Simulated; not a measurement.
# SnSe₂: conductivity and thermopower by direction

SnSe₂, trigonal, space group P3̄m1 (No. 164); a = 3.811 Å and c = 6.136 Å. The plot compares the c axis with directions perpendicular to it, at 300 K. The bands were computed in the unnamed code with PBE on 18 × 18 × 10 k-points. Transport follows from them with one relaxation time τ for all states and with bands that stay as they are when carriers are added. The cell is the measured one.

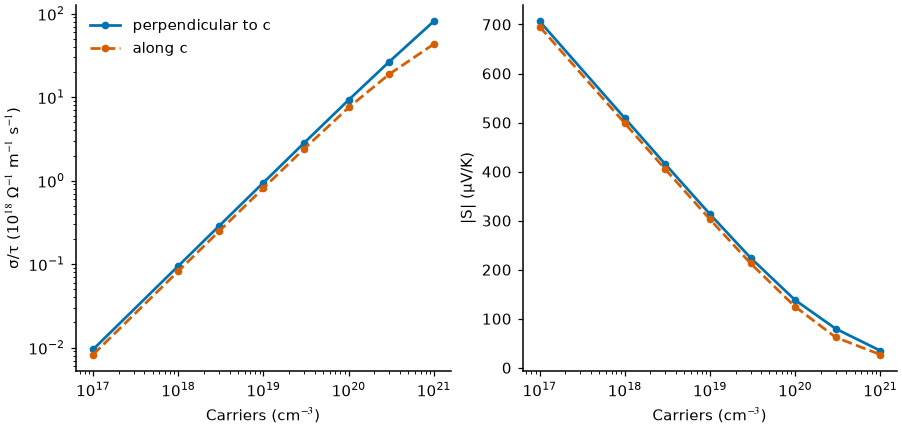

At 10²⁰ electrons per cm³ σ/τ is 1.2 times as large perpendicular to c as along it, while |S| differs by 13 µV/K (138 perpendicular to c, 125 along it). The ratio is that of σ/τ; a relaxation time that depends on direction would change it. Spin–orbit coupling is left out.

Measured cost of this study's runs, whether or not they are used above (SnSe2, 3 atoms), all on 4 threads of Arm Neoverse V1, shared host:

| program | run | level | k-mesh | cutoff | dense mesh | runs | wall time |
| --- | --- | --- | --- | --- | --- | --- | --- |
| unnamed code | SCF | PBE, spin-orbit | 9×9×6 | 420 eV | – | 1 | 17 s |
| unnamed code | SCF, dense-mesh levels and bands, from a saved state | PBE, spin-orbit | 9×9×6 | 420 eV | 18×18×8 | 1 | 1.8 min |
| unnamed code | SCF and states at listed k-points, from a saved state | PBE, spin-orbit | 9×9×6 | 420 eV | – | 3 | 24 to 96 s each |
| BoltzTraP2 | BoltzTraP2 interpolation and integration | PBE, spin-orbit | – | – | 18×18×8 | 1 | 5 s |
| unnamed code | SCF | PBE | 9×9×6 | 420 eV | – | 1 | 2.4 s |
| unnamed code | SCF, dense-mesh levels and bands, from a saved state | PBE | 9×9×6 | 420 eV | 18×18×10 | 1 | 8.9 s |
| unnamed code | SCF and states at listed k-points, from a saved state | PBE | 9×9×6 | 420 eV | – | 3 | 2.5 to 6.1 s each |
